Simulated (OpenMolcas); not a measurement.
# Pr²⁺ among point charges: CASSCF levels and susceptibility

Aim: the splitting of the states of Pr²⁺ in the field of 8 point charges, its lowest levels with spin-orbit coupling and its magnetic susceptibility.

Method: state-averaged CASSCF, spin-orbit coupling by RASSI with atomic mean-field integrals. Code: OpenMolcas 26.06.

## 1. Starting point

- Species: Pr²⁺ (praseodymium, Z = 59, 57 electrons)
- Basis: ANO-RCC-VDZP [7s6p4d2f1g], 68 functions
- Scalar Hamiltonian: DKH2, point nucleus
- Inactive shells: 1s 2s 2p 3s 3p 3d 4s 4p 4d 5s 5p
- Active space: 3 electrons in 7 orbitals (4f)
- Some configurations of this space: 4f³
- Orbitals: optimised for the highest spin of each parity, averaged over all roots

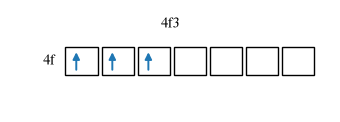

The shells outside the core, filled by Hund's rule for the drawing.

The ion sits among 8 point charges of -0.5 e arranged as a cube (Oh), 2.62 Å from the ion.

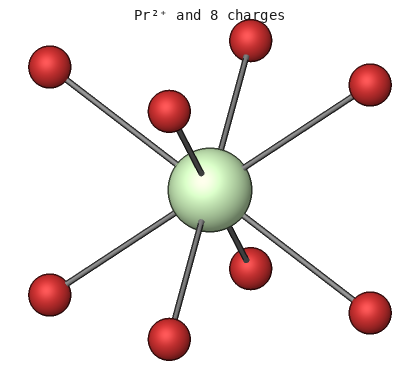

The ion and the point charges (red).

The work runs as a chain of OpenMolcas steps in one folder; each step below is one input file. Labels, J, g values, rates, χT and fits are worked out afterwards by a script from the matrices that RASSI stores. The input lists half of the charges; inversion (Group=XYZ) makes the rest.

## 2. Basis and integrals

The input, a.inp:

```
&GATEWAY
Coord
1

Pr 0.0 0.0 0.0
Basis=ANO-RCC-VDZP
Group=XYZ
NoMove
AngMom=0.0 0.0 0.0
AMFI
XField
4 Angstrom 0
1.512658 1.512658 1.512658 -0.500000
1.512658 1.512658 -1.512658 -0.500000
1.512658 -1.512658 1.512658 -0.500000
1.512658 -1.512658 -1.512658 -0.500000
&SEWARD
```

The run is started by

```console
OMP_NUM_THREADS=1 MOLCAS_MEM=2252 MOLCAS_PROJECT=a pymolcas a.inp > a.log
```

Log:

```text
Basis set label: PR.ANO-RCC...7S6P4D2F1G.

      Electronic valence basis set:
      ------------------
      Associated Effective Charge  59.000000 au
      Associated Actual Charge     59.000000 au
      Nuclear Model: Point charge

      Shell  nPrim  nBasis  Cartesian Spherical Contaminant
         s      25       7        X
         p      22       6        X
         d      15       4                 X
         f      11       2                 X
         g       4       1                 X
                  Relativistic Douglas-Kroll-Hess integrals:
                    - DKH order of Hamiltonian: 2
                    - DKH order of Properties : 0
                  Atomic mean-field integrals
```

## 3. CASSCF: quartets of odd parity, 35 roots

The input, a.inp:

```
&RASSCF
FileOrb=start.orb
Symmetry=2
Spin=4
nActEl=3 0 0
Inactive=15 12
Ras2=0 7
CIRoot=35 35 1
SDav=35
CIMx=300
Iter=120 100
PrWF=0.3
OrbListing=Nothing
MaxOrb=0
>>> COPY $Project.JobIph JOB001
```

start.orb holds the contracted functions of the basis, ordered by shell, or the orbitals of the step before.

Log:

```text
Wave function specifications:
      -----------------------------

      Number of closed shell electrons          54
      Number of electrons in active shells       3
      Max number of holes in RAS1 space          0
      Max nr of electrons in RAS3 space          0
      Number of inactive orbitals               27
      Number of active orbitals                  7
      Number of secondary orbitals              34
      Spin quantum number                      1.5
      State symmetry                             2
Orbital specifications:
      -----------------------

      Symmetry species                           1   2
                                                ag  au
      Frozen orbitals                            0   0
      Inactive orbitals                         15  12
      Active orbitals                            0   7
      RAS1 orbitals                              0   0
      RAS2 orbitals                              0   7
      RAS3 orbitals                              0   0
      Secondary orbitals                        21  13
      Deleted orbitals                           0   0
      Number of basis functions                 36  32
      Number of CSFs                            35
      Number of root(s) required                35
      Iter CI   SX   CI       RASSCF       Energy    max ROT     max BLB   max BLB  Level Ln srch  Step   QN
          iter iter root      energy       change     param      element    value   shift minimum  type update
 Nr of preliminary CI iterations:   1
      Total energies have been shifted. Add                -9000.00 au
        1   1    7    0  -230.74714447    0.00E+00  -4.89E-02   10  23 2  9.95E-02*  0.81   0.00    SX    NO
        2   1    7    0  -230.76563126   -1.85E-02*  1.09E-02   13  26 1 -3.62E-02*  0.68   0.00    SX    NO
        3   1    6    0  -230.76688884   -1.26E-03* -4.36E-03   10  23 2  8.36E-03*  0.71   0.00    SX    NO
        4   1    6    0  -230.76702327   -1.34E-04* -1.19E-03   14  27 1 -3.32E-03*  0.70   0.00    SX    NO
        5   1    6    0  -230.76703807   -1.48E-05*  4.23E-04   10  23 2  8.40E-04*  0.70   0.82    QN   YES
        6   1    5    0  -230.76704008   -2.02E-06*  4.03E-04   11  21 2  2.11E-04*  0.70   1.33    QN   YES
        7   1    5    0  -230.76704041   -3.28E-07*  1.28E-04   12  22 2  7.07E-05   0.70   1.20    QN   YES
        8   1    4    0  -230.76704044   -2.46E-08*  2.04E-05   15  17 1 -2.53E-05   0.70   1.16    QN   YES
        9   1    3    0  -230.76704044   -1.43E-09   2.43E-06   15  16 1 -8.94E-06   0.70   1.21    QN   YES
      Convergence after  9 iterations
       10   1    3    0  -230.76704044   -1.40E-10   2.43E-06   12  22 2 -2.44E-06   0.70   1.21    QN   YES
      Natural orbitals and occupation numbers for root  1
      sym 2:   0.497784   0.434871   0.202036   0.497784   0.434871   0.434871   0.497784
      Natural orbitals and occupation numbers for root  2
      sym 2:   0.169657   0.830343  -0.000000   0.169657   0.830343   0.830343   0.169657
      Natural orbitals and occupation numbers for root  3
      sym 2:   0.751622   0.642209   0.090343   0.210058   0.314224   0.546035   0.445510
::    RASSCF root number  1 Total energy:  -9230.82453900
::    RASSCF root number  2 Total energy:  -9230.82451162
::    RASSCF root number  3 Total energy:  -9230.82446032
::    RASSCF root number  4 Total energy:  -9230.82446032
::    RASSCF root number  5 Total energy:  -9230.82446032
::    RASSCF root number  6 Total energy:  -9230.82444940
::    RASSCF root number  7 Total energy:  -9230.82444940
::    RASSCF root number  8 Total energy:  -9230.82444940
::    RASSCF root number  9 Total energy:  -9230.82389259
::    RASSCF root number 10 Total energy:  -9230.82389259
::    RASSCF root number 11 Total energy:  -9230.82385666
::    RASSCF root number 12 Total energy:  -9230.82385666
::    RASSCF root number 13 Total energy:  -9230.82385666
::    RASSCF root number 14 Total energy:  -9230.76751117
::    RASSCF root number 15 Total energy:  -9230.76704737
::    RASSCF root number 16 Total energy:  -9230.76701402
::    RASSCF root number 17 Total energy:  -9230.76701402
::    RASSCF root number 18 Total energy:  -9230.76701402
::    RASSCF root number 19 Total energy:  -9230.76692496
::    RASSCF root number 20 Total energy:  -9230.76692496
::    RASSCF root number 21 Total energy:  -9230.76692496
::    RASSCF root number 22 Total energy:  -9230.73475623
::    RASSCF root number 23 Total energy:  -9230.73469747
::    RASSCF root number 24 Total energy:  -9230.73469747
::    RASSCF root number 25 Total energy:  -9230.73469747
::    RASSCF root number 26 Total energy:  -9230.73467036
::    RASSCF root number 27 Total energy:  -9230.73467036
::    RASSCF root number 28 Total energy:  -9230.73364764
::    RASSCF root number 29 Total energy:  -9230.73364764
::    RASSCF root number 30 Total energy:  -9230.73364764
```

## 4. CASSCF: doublets of odd parity, 112 roots

The input, a.inp:

```
&RASSCF
FileOrb=start.orb
Symmetry=2
Spin=2
nActEl=3 0 0
Inactive=15 12
Ras2=0 7
CIRoot=112 112 1
SDav=112
CIMx=300
Iter=120 100
PrWF=0.3
OrbListing=Nothing
MaxOrb=0
CIOnly
>>> COPY $Project.JobIph JOB002
```

Log:

```text
Wave function specifications:
      -----------------------------

      Number of closed shell electrons          54
      Number of electrons in active shells       3
      Max number of holes in RAS1 space          0
      Max nr of electrons in RAS3 space          0
      Number of inactive orbitals               27
      Number of active orbitals                  7
      Number of secondary orbitals              34
      Spin quantum number                      0.5
      State symmetry                             2
Orbital specifications:
      -----------------------

      Symmetry species                           1   2
                                                ag  au
      Frozen orbitals                            0   0
      Inactive orbitals                         15  12
      Active orbitals                            0   7
      RAS1 orbitals                              0   0
      RAS2 orbitals                              0   7
      RAS3 orbitals                              0   0
      Secondary orbitals                        21  13
      Deleted orbitals                           0   0
      Number of basis functions                 36  32
      Number of CSFs                           112
      Number of root(s) required               112
      Iter CI   SX   CI       RASSCF       Energy    max ROT     max BLB   max BLB  Level Ln srch  Step   QN
          iter iter root      energy       change     param      element    value   shift minimum  type update
 Nr of preliminary CI iterations:   1
        1   1    0    0 -9230.68109132    0.00E+00   0.00E+00   13  26 2 -7.31E-03*  0.00   0.00    SX    NO
      Natural orbitals and occupation numbers for root  1
      sym 2:   0.464037   0.387099   0.433606   0.453090   0.406838   0.409271   0.446058
      Natural orbitals and occupation numbers for root  2
      sym 2:   0.468968   0.386892   0.457969   0.434949   0.416054   0.410231   0.424937
      Natural orbitals and occupation numbers for root  3
      sym 2:   0.442252   0.430093   0.387048   0.407657   0.466649   0.454673   0.411629
::    RASSCF root number  1 Total energy:  -9230.76872428
::    RASSCF root number  2 Total energy:  -9230.76872428
::    RASSCF root number  3 Total energy:  -9230.76872428
::    RASSCF root number  4 Total energy:  -9230.76865057
::    RASSCF root number  5 Total energy:  -9230.76865057
::    RASSCF root number  6 Total energy:  -9230.76832373
::    RASSCF root number  7 Total energy:  -9230.76832373
::    RASSCF root number  8 Total energy:  -9230.76832373
::    RASSCF root number  9 Total energy:  -9230.76817692
::    RASSCF root number 10 Total energy:  -9230.76817692
::    RASSCF root number 11 Total energy:  -9230.76817692
::    RASSCF root number 12 Total energy:  -9230.75000234
::    RASSCF root number 13 Total energy:  -9230.75000234
::    RASSCF root number 14 Total energy:  -9230.75000234
::    RASSCF root number 15 Total energy:  -9230.74983497
::    RASSCF root number 16 Total energy:  -9230.74983497
::    RASSCF root number 17 Total energy:  -9230.74976132
::    RASSCF root number 18 Total energy:  -9230.74976132
::    RASSCF root number 19 Total energy:  -9230.74976132
::    RASSCF root number 20 Total energy:  -9230.74967461
::    RASSCF root number 21 Total energy:  -9230.74009605
::    RASSCF root number 22 Total energy:  -9230.74009605
::    RASSCF root number 23 Total energy:  -9230.74009605
::    RASSCF root number 24 Total energy:  -9230.73997361
::    RASSCF root number 25 Total energy:  -9230.73997361
::    RASSCF root number 26 Total energy:  -9230.73993878
::    RASSCF root number 27 Total energy:  -9230.73993878
::    RASSCF root number 28 Total energy:  -9230.73993878
::    RASSCF root number 29 Total energy:  -9230.73989368
::    RASSCF root number 30 Total energy:  -9230.73947996
```

CIOnly: the orbitals of an earlier block are kept, and only the CI is solved.

(Part 1 of 2 ends here.)

Run time: the OpenMolcas run behind this took 35 s of wall time on one thread (processor not recorded).
